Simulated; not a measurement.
Below: the Im polarisability per area against photon energy of CaI2 (model structure).

Method: DFT, PBE, plane-wave PAW, default files, scalar-relativistic, independent-particle optical response without local fields. Run with response mesh 12×12×1, line width 0.05 eV, cutoff 420 eV, fixed occupations, geometry relaxed. Values taken over the cell's volume include its vacuum. The program's warnings: slab cell height set. Excitons and phonon-assisted transitions are missing, and so are local fields; PBE gaps are as a rule too small, which pulls the onset down and the polarisability up.

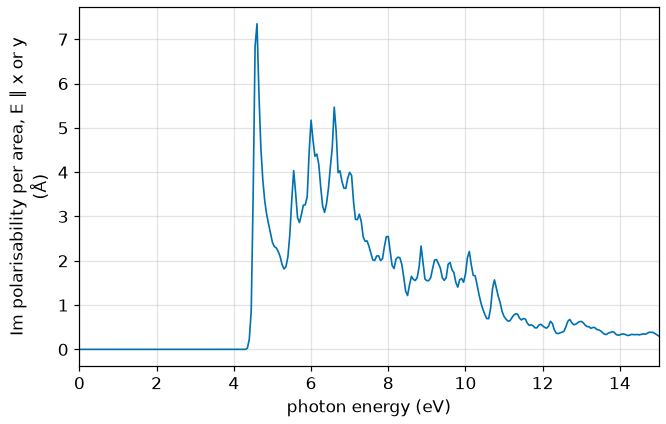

Im polarisability per area, E ∥ x or y, plotted against photon energy.

**Question.** What does this show?

The most distinct maxima of the Im polarisability per area, E ∥ x or y lie at 4.60, 5.55, 6.00, 6.60 and 8.85 eV, the highest at 4.6 eV. It passes 3 % of its top at 4.4 eV. Light drives vertical transitions, so the absorption sets in only above the least direct gap, 4.41 eV, apart from the broadening.

The Im polarisability per area, E ∥ x or y has structure finer than the step of the table below, so its rows give means over 1 eV, whole bins alone (the curve runs from 0 to 15 eV). Peaks (eV: height): 4.6: 7.35, 5.5: 4.03, 6.0: 5.17, 6.6: 5.47, 8.8: 2.33.

Table of Im polarisability per area, E ∥ x or y by photon energy; means over each step:

```
photon energy (eV)  Im polarisability per area, E ∥ x or y (Å)
                 3                                           0
                 4                                       0.143
                 5                                        3.26
                 6                                        3.72
                 7                                        3.58
                 8                                        2.03
                 9                                        1.73
                10                                        1.60
                11                                       0.881
                12                                       0.516
                13                                       0.537
                14                                       0.347
```

Measured cost: 79 s on 4 threads of Arm Neoverse V2, shared host (SCF and optical response, PBE, CaI2, 3 atoms, k-mesh 7×7×1, cutoff 420 eV, dense mesh 12×12×1).

[Logs are printed without paths, hosts, clocks, repeated set-up lines and the standing remarks that a program may print on its own settings, such as how far it seeks lower states.]

[Hosts, paths, dates, database ids (printed as entryN), source tags and the programs' standing remarks are cut or masked in the printed files.]
